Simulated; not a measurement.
# C₂H₃FSSi: one molecule under many settings, part 2 of 2

Gaussian basis; the settings change from run to run. Earlier steps stand in the parts before.

## Step 6: SPW92/def2-TZVPD

Options: charge +1, multiplicity 2, restricted open-shell orbitals, density fitting with def2-universal-jkfit, a point charge of 2.00 e beside it.

Contents of in.yaml:

```yaml
crystal:
  periodic: [false, false, false]
  atoms:
    - {symbol: F, position_ang: [1.510910, 1.594258, 0.025514]}
    - {symbol: C, position_ang: [0.798701, 0.479109, 0.022444]}
    - {symbol: C, position_ang: [-0.501895, 0.209497, -0.044749]}
    - {symbol: S, position_ang: [-2.043580, 0.954626, -0.161535]}
    - {symbol: Si, position_ang: [0.547405, -1.289822, 0.069284]}
    - {symbol: H, position_ang: [-1.624981, 2.233968, -0.181428]}
    - {symbol: H, position_ang: [0.774408, -2.161738, -1.109936]}
    - {symbol: H, position_ang: [0.631030, -2.076898, 1.324606]}
basis:
  gaussian: {orbitals: def2-TZVPD, fitting: {mean_field: def2-universal-jkfit}, point_charges: [{charge: 2.00, position_ang: [6.360, -0.887, -0.112]}]}
total_charge: 1
magnetization: {spin_polarized: false, initial_magnetization: 1}
hamiltonian: {xc: {name: SPW92}}
output: {forces: true}
```

Command:

```bash
dft run in.yaml --threads 2 --pin off --events-out ev --progress --plain --max-ram 4352MiB
```

The log of the run, cut to the lines that bear on the results:

```text
Functional definition: SPW92
  name "SPW92"
  cite "Dirac, Proc. Camb. Phil. Soc. 26, 376 (1930) doi:10.1017/S0305004100016108"
  cite "Slater, Phys. Rev. 81, 385 (1951) doi:10.1103/PhysRev.81.385"
  cite "Perdew & Wang, Phys. Rev. B 45, 13244 (1992) doi:10.1103/PhysRevB.45.13244"
[...]
537 factors; integrals over basis functions are off by at most 1.6e0 eV
[...]
mean field -23434.89548075 eV, -861.2165241747 hartree, gradient 3.6e-5 eV, S^2 0.750000; 4 other end points of the search recorded, 0 dependent functions left out
[...]
reference -23434.89553056 eV, -861.2165260054 hartree; 27, 26 occupied and 203, 204 virtual orbitals, 537 factors
Total energy: -23434.89553056 eV, -861.2165260054 hartree
Atom 0 at     1.510910     1.594258     0.025514 Å, force    -0.691192    -1.073094    -0.005223 eV/Å
Atom 1 at     0.798701     0.479109     0.022444 Å, force     2.107849     2.122788     0.044158 eV/Å
Atom 2 at    -0.501895     0.209497    -0.044749 Å, force    -2.683931     0.627849    -0.185355 eV/Å
Atom 3 at    -2.043580     0.954626    -0.161535 Å, force     0.782611    -1.187489     0.091962 eV/Å
Atom 4 at     0.547405    -1.289822     0.069284 Å, force    -0.348721    -1.377178     0.082834 eV/Å
Atom 5 at    -1.624981     2.233968    -0.181428 Å, force     0.235846     0.664787    -0.003153 eV/Å
Atom 6 at     0.774408    -2.161738    -1.109936 Å, force     0.063796     0.110419    -0.306597 eV/Å
Atom 7 at     0.631030    -2.076898     1.324606 Å, force     0.027129     0.126218     0.291546 eV/Å
Dipole moment:    -0.886677    -0.026595    -0.022640 e Å
```

Run time: 9 s. Hardware: 2 threads of Arm Neoverse V1, shared host; peak memory 0.46 GiB.

Largest force 2.992 eV/Å.

## Step 7: SPW92/def2-mTZVPP

Options: atoms shaken by 0.15 Å.

Contents of in.yaml:

```yaml
crystal:
  periodic: [false, false, false]
  atoms:
    - {symbol: F, position_ang: [1.551152, 1.618662, 0.175510]}
    - {symbol: C, position_ang: [0.765051, 0.571738, -0.043441]}
    - {symbol: C, position_ang: [-0.683107, 0.518178, 0.099664]}
    - {symbol: S, position_ang: [-1.908759, 0.905706, -0.108529]}
    - {symbol: Si, position_ang: [0.799578, -1.264047, 0.191004]}
    - {symbol: H, position_ang: [-1.718086, 2.284908, -0.278964]}
    - {symbol: H, position_ang: [0.664988, -2.284953, -1.170686]}
    - {symbol: H, position_ang: [0.793540, -2.240486, 1.602190]}
basis:
  gaussian: {orbitals: def2-mTZVPP}
hamiltonian: {xc: {name: SPW92}}
```

Launched as before.

The log of the run:

```text
Functional definition: SPW92
  name "SPW92"
  cite "Dirac, Proc. Camb. Phil. Soc. 26, 376 (1930) doi:10.1017/S0305004100016108"
  cite "Slater, Phys. Rev. 81, 385 (1951) doi:10.1103/PhysRev.81.385"
  cite "Perdew & Wang, Phys. Rev. B 45, 13244 (1992) doi:10.1103/PhysRevB.45.13244"
  exchange = slater_x
  correlation = pw_c
1186 factors; their error is unknown
mean field evaluation 1: about -23423.5833 eV, gradient 8.5e1 eV
mean field evaluation 2: about -23275.6672 eV, gradient 2.0e2 eV
mean field evaluation 4: about -23434.8630 eV, gradient 4.8e1 eV
mean field evaluation 8: about -23440.8883 eV, gradient 1.0e0 eV
mean field evaluation 16: about -23440.8634 eV, gradient 6.3e-4 eV
mean field -23440.86342733 eV, -861.4358421665 hartree, gradient 3.7e-5 eV, S^2 0.000000; 0 other end points of the search recorded, 0 dependent functions left out
reference -23440.86346266 eV, -861.4358434649 hartree; 27, 27 occupied and 104, 104 virtual orbitals, 1186 factors
Total energy: -23440.86346266 eV, -861.4358434649 hartree
```

Wall time 1.1 s (2 threads of Arm Neoverse V1, shared host).

## Step 8: r2SCANh/ANO-RCC-VTZP

This run has charge +1, multiplicity 2, the search for lower states set to off.

Contents of in.yaml:

```yaml
crystal:
  periodic: [false, false, false]
  atoms:
    - {symbol: F, position_ang: [1.510910, 1.594258, 0.025514]}
    - {symbol: C, position_ang: [0.798701, 0.479109, 0.022444]}
    - {symbol: C, position_ang: [-0.501895, 0.209497, -0.044749]}
    - {symbol: S, position_ang: [-2.043580, 0.954626, -0.161535]}
    - {symbol: Si, position_ang: [0.547405, -1.289822, 0.069284]}
    - {symbol: H, position_ang: [-1.624981, 2.233968, -0.181428]}
    - {symbol: H, position_ang: [0.774408, -2.161738, -1.109936]}
    - {symbol: H, position_ang: [0.631030, -2.076898, 1.324606]}
basis:
  gaussian: {orbitals: ANO-RCC-VTZP}
total_charge: 1
magnetization: {spin_polarized: true, initial_magnetization: 1}
hamiltonian: {xc: {name: r2SCANh}}
scf: {lower_state_search: off}
output: {forces: true}
```

The command is unchanged.

The log of the run, cut to the lines that bear on the results:

```text
Functional definition: r2SCANh
  name "r2SCANh"
  cite "Bursch, Neugebauer, Ehlert & Grimme, J. Chem. Phys. 156, 134105 (2022) doi:10.1063/5.0086040"
  cite "Furness, Kaplan, Ning, Perdew & Sun, J. Phys. Chem. Lett. 11, 8208 (2020) doi:10.1021/acs.jpclett.0c02405"
  cite "Furness, Kaplan, Ning, Perdew & Sun, J. Phys. Chem. Lett. 11, 9248 (2020) doi:10.1021/acs.jpclett.0c03077"
  parent r2scan
[...]
1477 factors; their error is unknown
[...]
mean field -23589.88344570 eV, -866.9122268324 hartree, gradient 7.1e-6 eV, S^2 0.764220; 0 other end points of the search recorded, 0 dependent functions left out
[...]
reference -23589.88346245 eV, -866.9122274479 hartree; 27, 26 occupied and 173, 174 virtual orbitals, 1477 factors
Total energy: -23589.88346245 eV, -866.9122274479 hartree
Relativity: scalar
Atom 0 at     1.510910     1.594258     0.025514 Å, force    -0.990526    -1.338056    -0.011690 eV/Å
Atom 1 at     0.798701     0.479109     0.022444 Å, force     2.969358     2.548188     0.086081 eV/Å
Atom 2 at    -0.501895     0.209497    -0.044749 Å, force    -3.428402     0.428700    -0.216911 eV/Å
Atom 3 at    -2.043580     0.954626    -0.161535 Å, force     1.158487    -0.587734     0.088758 eV/Å
Atom 4 at     0.547405    -1.289822     0.069284 Å, force     0.361119    -1.946230     0.089023 eV/Å
Atom 5 at    -1.624981     2.233968    -0.181428 Å, force     0.032422     0.218312    -0.005708 eV/Å
Atom 6 at     0.774408    -2.161738    -1.109936 Å, force    -0.049065     0.337147    -0.051665 eV/Å
Atom 7 at     0.631030    -2.076898     1.324606 Å, force    -0.053394     0.339674     0.022112 eV/Å
Dipole moment:    -0.385410    -0.150275    -0.017458 e Å
Checks for a lower state left out: stability, starts, cluster_reference, orbital_swaps, neighbouring_geometries, increment
```

It took 22 s on 2 threads of Arm Neoverse V1, shared host; peak memory 0.79 GiB.

Largest force 3.914 eV/Å, ⟨S²⟩ 0.764.

## Step 9: r2SCAN50/def2-TZVPD

Set apart from the defaults: multiplicity 3, D4 dispersion, the search for lower states set to light.

in.yaml, as its differences from that of step 8:

```diff
@@ -12,7 +12,5 @@
 basis:
-  gaussian: {orbitals: ANO-RCC-VTZP}
-total_charge: 1
-magnetization: {spin_polarized: true, initial_magnetization: 1}
-hamiltonian: {xc: {name: r2SCANh}}
-scf: {lower_state_search: off}
-output: {forces: true}
+  gaussian: {orbitals: def2-TZVPD}
+magnetization: {spin_polarized: true, initial_magnetization: 2}
+hamiltonian: {xc: {name: r2SCAN50}, dispersion: d4}
+scf: {lower_state_search: light}
```

The command is unchanged.

The log of the run, cut to the lines that bear on the results:

```text
Functional definition: r2SCAN50
  name "r2SCAN50"
  cite "Bursch, Neugebauer, Ehlert & Grimme, J. Chem. Phys. 156, 134105 (2022) doi:10.1063/5.0086040"
  cite "Furness, Kaplan, Ning, Perdew & Sun, J. Phys. Chem. Lett. 11, 8208 (2020) doi:10.1021/acs.jpclett.0c02405"
  cite "Furness, Kaplan, Ning, Perdew & Sun, J. Phys. Chem. Lett. 11, 9248 (2020) doi:10.1021/acs.jpclett.0c03077"
  parent r2scan
[...]
1488 factors; their error is unknown
[...]
mean field -23543.31522932 eV, -865.2008764455 hartree, gradient 6.1e-5 eV, S^2 2.030105; 4 other end points of the search recorded, 0 dependent functions left out
reference -23543.31524609 eV, -865.2008770614 hartree; 28, 26 occupied and 202, 204 virtual orbitals, 1488 factors
Total energy: -23543.37949805 eV, -865.2032382775 hartree
```

Wall time 29 s (2 threads of Arm Neoverse V1, shared host); peak memory 0.9 GiB.

⟨S²⟩ 2.030.

## Step 10: r2SCANh/aug-pcseg-2

Set apart from the defaults: relativity set to none.

in.yaml, as its differences from that of step 9:

```diff
@@ -12,5 +12,3 @@
 basis:
-  gaussian: {orbitals: def2-TZVPD}
-magnetization: {spin_polarized: true, initial_magnetization: 2}
-hamiltonian: {xc: {name: r2SCAN50}, dispersion: d4}
-scf: {lower_state_search: light}
+  gaussian: {orbitals: aug-pcseg-2}
+hamiltonian: {xc: {name: r2SCANh}, pseudopotentials: {relativity: none}}
```

Launched as before.

The log of the run, cut to the lines that bear on the results:

```text
Functional definition: r2SCANh
  name "r2SCANh"
  cite "Bursch, Neugebauer, Ehlert & Grimme, J. Chem. Phys. 156, 134105 (2022) doi:10.1063/5.0086040"
  cite "Furness, Kaplan, Ning, Perdew & Sun, J. Phys. Chem. Lett. 11, 8208 (2020) doi:10.1021/acs.jpclett.0c02405"
  cite "Furness, Kaplan, Ning, Perdew & Sun, J. Phys. Chem. Lett. 11, 9248 (2020) doi:10.1021/acs.jpclett.0c03077"
  parent r2scan
[...]
1442 factors; their error is unknown
[...]
mean field -23549.12841374 eV, -865.4145070326 hartree, gradient 6.6e-5 eV, S^2 0.000000; 0 other end points of the search recorded, 0 dependent functions left out
reference -23549.12843772 eV, -865.4145079137 hartree; 27, 27 occupied and 280, 280 virtual orbitals, 1442 factors
Total energy: -23549.12843772 eV, -865.4145079137 hartree
```

Run time: 15 s. Hardware: 2 threads of Arm Neoverse V1, shared host; peak memory 0.75 GiB.

## Step 11: All runs side by side

| level | charge | multiplicity | geometry | functions | energy (eV) | time |
| --- | --- | --- | --- | --- | --- | --- |
| wB97M-V/x2c-TZVPPall | 0 | 1 | relaxed | 219 | -23599.441 | 16 s |
| r2SCANh/def2-mTZVPP | 0 | 1 | shaken | 131 | -23548.102 | 5.5 s |
| RPBE/cc-pVTZ-DK | 0 | 3 | relaxed | 200 | -23596.280 | 82 s |
| SPW92/6-31G | 1 | 2 | scaled | 59 | -23425.563 | 4.1 s |
| SPW92/def2-TZVPD | 1 | 2 | relaxed, point charge | 230 | -23434.896 | 9 s |
| SPW92/def2-mTZVPP | 0 | 1 | shaken | 131 | -23440.863 | 1.1 s |
| r2SCANh/ANO-RCC-VTZP | 1 | 2 | relaxed | 200 | -23589.883 | 22 s |
| r2SCAN50/def2-TZVPD | 0 | 3 | relaxed | 230 | -23543.379 | 29 s |
| r2SCANh/aug-pcseg-2 | 0 | 1 | relaxed | 307 | -23549.128 | 15 s |

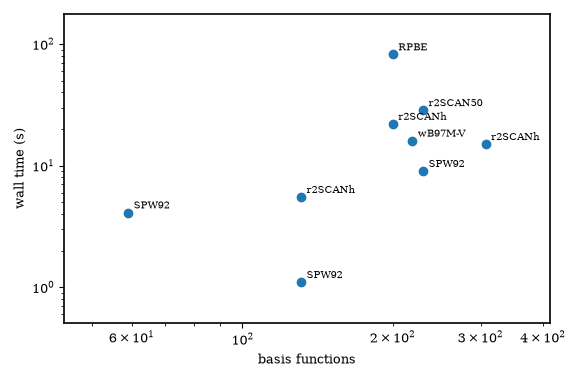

Wall time against the number of basis functions (shared host).

## Step 12: Summary of results

What follows sums up all 2 parts.

| quantity | value |
| --- | --- |
| runs | 9 |
| quickest | SPW92/def2-mTZVPP, 1.1 s |
| slowest | RPBE/cc-pVTZ-DK, 82 s |
| spread of total energies, same state and geometry | 50.3 eV |

What this shows: Run time spans a factor of 75, from SPW92/def2-mTZVPP to RPBE/cc-pVTZ-DK. The jobs differ in tasks and options as well as level. Total energies at one charge and spin differ by 50 eV between levels, so only differences within one level mean anything. Some of these runs are scalar-relativistic and others not, which shifts the totals of all-electron atoms past neon by eV; core potentials, where a basis has them, take the core out of the total altogether. At the PBE0-D4/def2-TZVP geometry and in the same state, runs without warnings or point charges leave forces up to 0.46 eV/Å (wB97M-V/x2c-TZVPPall), against 6.3 eV/Å where the atoms were moved.
